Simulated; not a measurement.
# Lattice vibrations of SiC along high-symmetry lines

Moissanite 3C (SiC) in the cubic space group F4̄3m; a = 4.329 Å. The phonons were computed with LDA from force constants that density-functional perturbation theory gave on 4 × 4 × 4 wavevectors (a plane-wave cutoff of 420 eV and 12 × 12 × 12 k-points), at the computed lattice constants. Acoustic and optical branches have colours of their own.

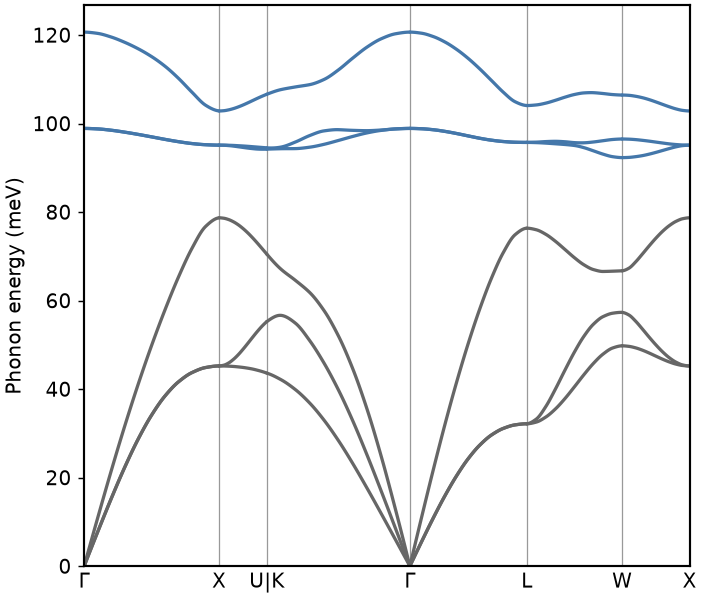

The primitive cell holds two atoms, which makes six branches: three acoustic ones and three optical ones. The top of the dispersion is 120.7 meV, reached at Γ. Between 78.7 and 92.3 meV there are no modes; this gap parts the acoustic from the optical branches on these lines. Along Γ–X, for example, the two lowest branches coincide: they are the transverse acoustic pair, which reaches 45.2 meV at X. The zero-point energy comes to 111 meV per atom. The LO–TO splitting is included. It puts the highest mode at Γ, approached from X, at 120.7 meV; without it all modes there would lie at 98.9 meV or below.

The run (DFPT phonons, LDA, SiC, 2 atoms, k-mesh 12×12×12, cutoff 420 eV, q-mesh 4×4×4) took 37 s on 4 threads of Arm Neoverse V2, shared host.
